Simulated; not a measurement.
## LiTaSe₂ (P-3m1): the states at the Fermi level

```yaml
crystal:
  lattice:
    - [3.54734, 0.00000, 0.00000]
    - [-1.77367, 3.07208, 0.00000]
    - [0.00000, 0.00000, 6.83720]
  atoms:
    - { symbol: Li, position: [0.00000, 0.00000, 0.50000] }
    - { symbol: Ta, position: [0.00000, 0.00000, 0.00000] }
    - { symbol: Se, position: [0.33333, 0.66667, 0.24518] }
    - { symbol: Se, position: [0.66667, 0.33333, 0.75482] }
```

Method: DFT PBEsol, scalar-relativistic, plane waves, PAW; levels and slopes on a dense k mesh at the converged density. No spin polarisation. k mesh for the levels: 30×30×12. Unrelaxed database geometry (residual pressure −5 GPa, largest force 0.3 eV/Å). The cell comes from a database of computed structures, not from a measurement.

### 1. The sheets

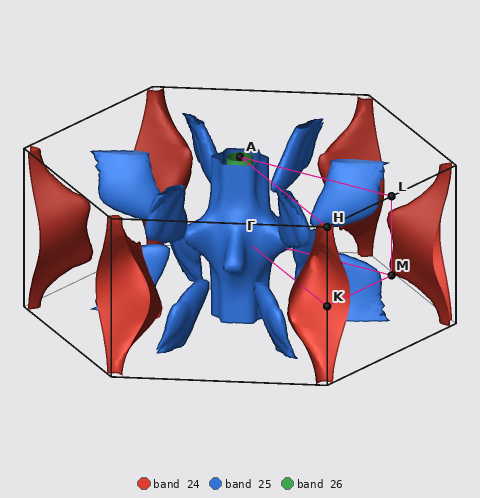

Fermi surface of this crystal. Each colour is one band. The brighter face of a sheet looks towards empty states.

> Describe the Fermi surface sheet by sheet.

Three bands cross the Fermi level.

Band 24: two open hole tubes parallel to Γ–A.
Band 25: six electron pockets on the H–A line (each 0.41 % of the zone) and one open electron tube parallel to Γ–A.
Band 26: one open electron tube parallel to Γ–A.
A pocket cut by a face of the zone is counted once with the part on the opposite face.
The shape of the surface of band 25 changes its kind within 0.03 eV of this level, so small parts may appear, vanish, join or separate.

> How large are the density of states and the plasma frequency?

The density of states at the Fermi level is 2.0 states/eV per primitive cell. The intraband plasma frequencies along the cartesian axes x, y and z of the cell as given are 3.7, 3.7 and 2.0 eV.

### 2. Speeds

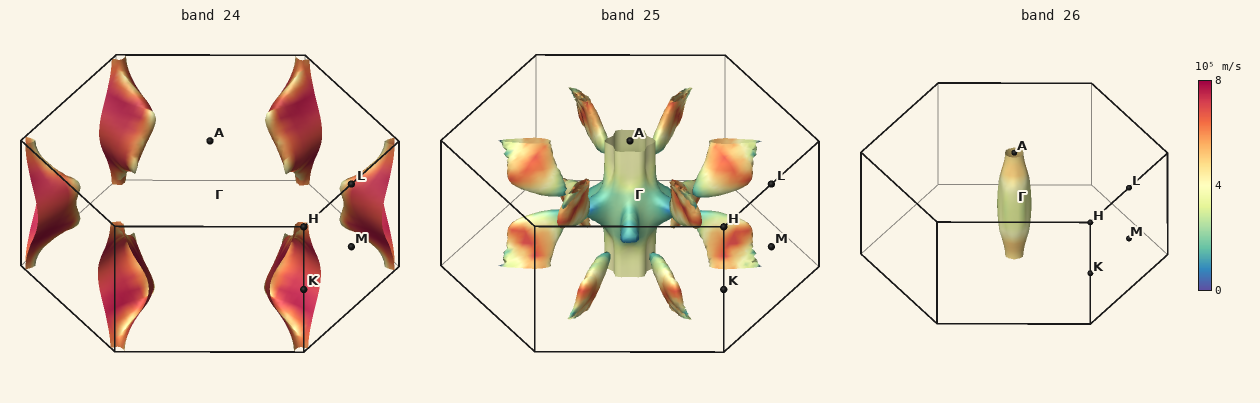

Fermi surface of this crystal, coloured by the Fermi speed.

> How fast are the electrons on each sheet?

Band 24: 4.7 to 7.6 × 10⁵ m/s over most of the sheet, 6.5 × 10⁵ m/s on average over states. Band 25: 1.3 to 6.5 × 10⁵ m/s over most of the sheet, 3.2 × 10⁵ m/s on average over states. Band 26: 3.2 to 5.1 × 10⁵ m/s over most of the sheet, 4.0 × 10⁵ m/s on average over states.

> Which of these bands adds most to the density of states at the Fermi level?

Band 25, with 1.4 of 2.0 states/eV per cell.

### 3. Cuts and bands

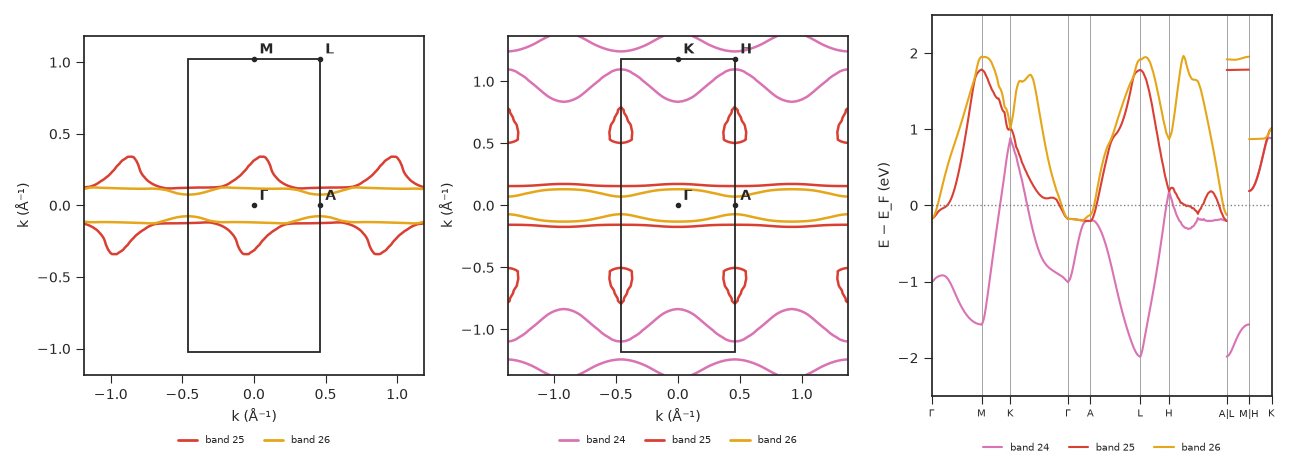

This crystal: cuts through the Fermi surface in the plane through Γ, A and M and the plane through Γ, A and K, and the bands that cross the Fermi level.

> For each band, read its level at the labelled points (eV from the Fermi level).

```json
{"band": "band 24", "Γ": "−1.01", "A": "−0.20", "K": "+0.88", "H": "+0.19", "M": "−1.56", "L": "−1.98"}
{"band": "band 25", "Γ": "−0.18", "A": "−0.20", "K": "+1.01", "H": "+0.19", "M": "+1.78", "L": "+1.78"}
{"band": "band 26", "Γ": "−0.18", "A": "−0.13", "K": "+1.01", "H": "+0.87", "M": "+1.95", "L": "+1.92"}
```

Negative values are filled states.

### 4. Nesting

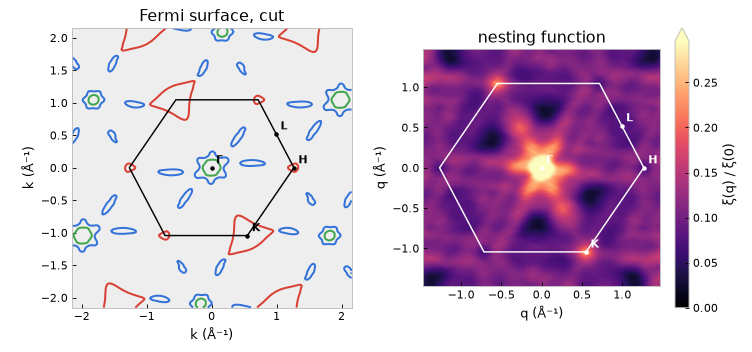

This crystal: a cut of the Fermi surface and the nesting function ξ(q) = Σ δ(ε_k) δ(ε_k+q) over all sheets (each δ a Gaussian as wide as the level changes between mesh points, at least 0.03 eV; heights depend on it), both in the plane through Γ, H and L.

> Where does the nesting function have its highest maximum apart from q = 0?

The highest maximum lies at K, at q = (−0.67, 0.33, 0.00) in units of the primitive reciprocal vectors. It reaches 0.27 of the value at q = 0, against a mean of 0.11. A peak of ξ alone doesn't prove an instability there.

### 5. Weight on the atoms

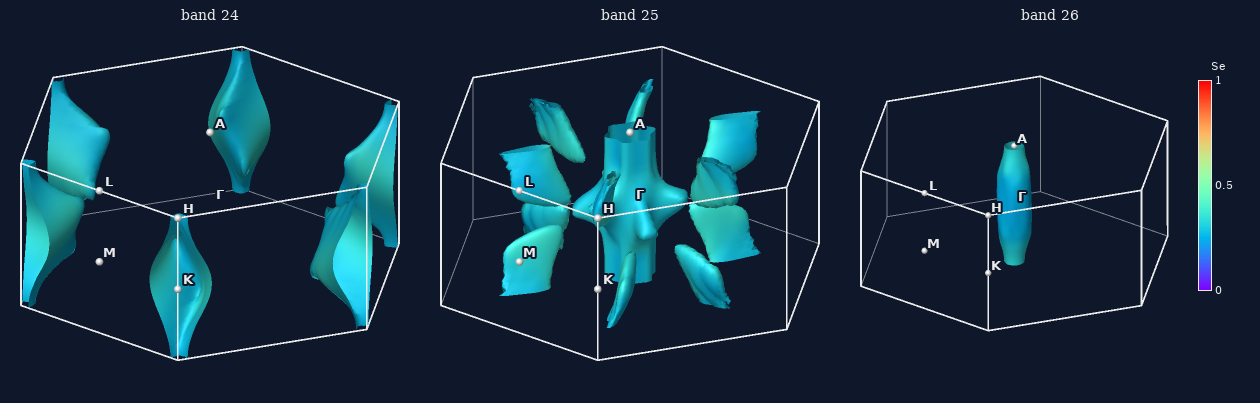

Fermi surface of this crystal, coloured by the weight of the states on Se (Voronoi cells).

> How much Se character do the sheets have, and what else?

Band 24: Ta (61 %), Se (31 %) and Li (8 %). Band 25: Ta (62 %) and Se (31 %). Band 26: Ta (70 %) and Se (27 %).

Spin-orbit coupling is left out; with Ta and Se it can split, shift or remove sheets. Necks and pockets thinner than about two mesh steps aren't resolved, so separate pockets may in truth be joined.

Time for the whole run: 80 s on 1 thread of Intel(R) Xeon(R) Platinum 8488C (Sapphire Rapids), on a shared host, peak memory 1.3 GiB.
